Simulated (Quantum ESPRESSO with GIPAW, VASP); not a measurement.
# BN: NMR shieldings from two programs

The database entry behind the starting cell has ideal inner coordinates that were not refined, so it need not match the best structure at ambient conditions.

The same structure and functional (PBE) go through two programs with their own PAW files. All values are calculated, scalar-relativistic and without spin-orbit coupling, include the cores, and leave out the macroscopic shape term.

Space group P6_3mc (No. 186); atoms are numbered in the order of the file.

```xyz
4
Lattice="2.5360 0.0000 0.0000 -1.2680 2.1962 0.0000 0.0000 0.0000 4.1990" Properties=species:S:1:pos:R:3 pbc="T T T"
N     0.0000    1.4642    3.6741
N     1.2680    0.7321    1.5746
B     0.0000    1.4642    2.0995
B     1.2680    0.7321    0.0000
```

- VASP 6.6.1: LCHIMAG, datasets N and B (PBE 64), 560 eV, mesh 9×9×5
- gipaw.x (a patched development version of Quantum ESPRESSO): pslibrary recipes N n and B n, 55 Ry, mesh 7×7×4

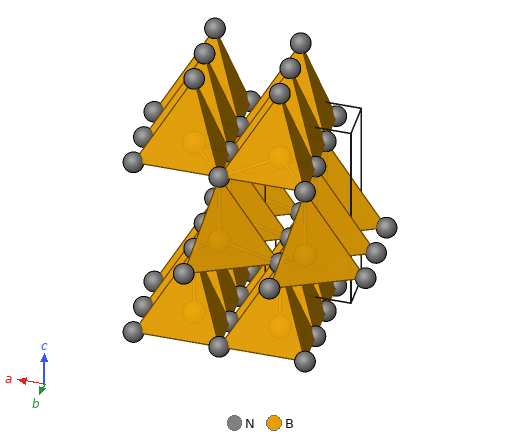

The structure (nitrogen grey, boron orange). 2×3×1 cells are drawn. Some periodic images of atoms are drawn too.

**Question.** How far do the isotropic shieldings agree, site by site?

```tsv
site	like atoms	σ VASP (ppm)	σ gipaw.x (ppm)	span VASP	span gipaw.x
N1	2	189.5	190.2	30.3	29.6
B3	2	83.0	83.5	0.1	0.1
```

VASP and gipaw.x, which both use linear response, differ by -0.6 ppm on N1 and by -0.5 ppm on B3, the extremes here. VASP's shape term for a sphere would add 14.0 ppm to every site.

Wall times in the study that this comes from, which may hold more runs than are used here (PBE, BN, 4 atoms), on shared hosts:

| program | run | k-mesh | cutoff | hardware | wall time |
| --- | --- | --- | --- | --- | --- |
| Quantum ESPRESSO's pw.x | SCF | 7×7×4 | 55 Ry | 4 MPI ranks of Arm Neoverse V1 | 4.1 s |
| Quantum ESPRESSO's gipaw.x | NMR shieldings | 7×7×4 | 55 Ry | 4 MPI ranks of Arm Neoverse V1 | 31 s |
| VASP | NMR shieldings and field gradients | 9×9×5 | 560 eV | 2 MPI ranks of AMD EPYC 7R43 (Zen 3) | not given |

Each time is that of one step. Some steps read the files of earlier runs, which need not all be listed here.

[Logs are printed without paths, hosts, clocks, repeated set-up lines and the standing remarks that a program may print on its own settings, such as how far it seeks lower states.]

[Hosts, paths, dates, database ids (printed as entryN), source tags and the programs' standing remarks are cut or masked in the printed files.]

[This study's Quantum ESPRESSO runs used a patched development version (8.0dev).]
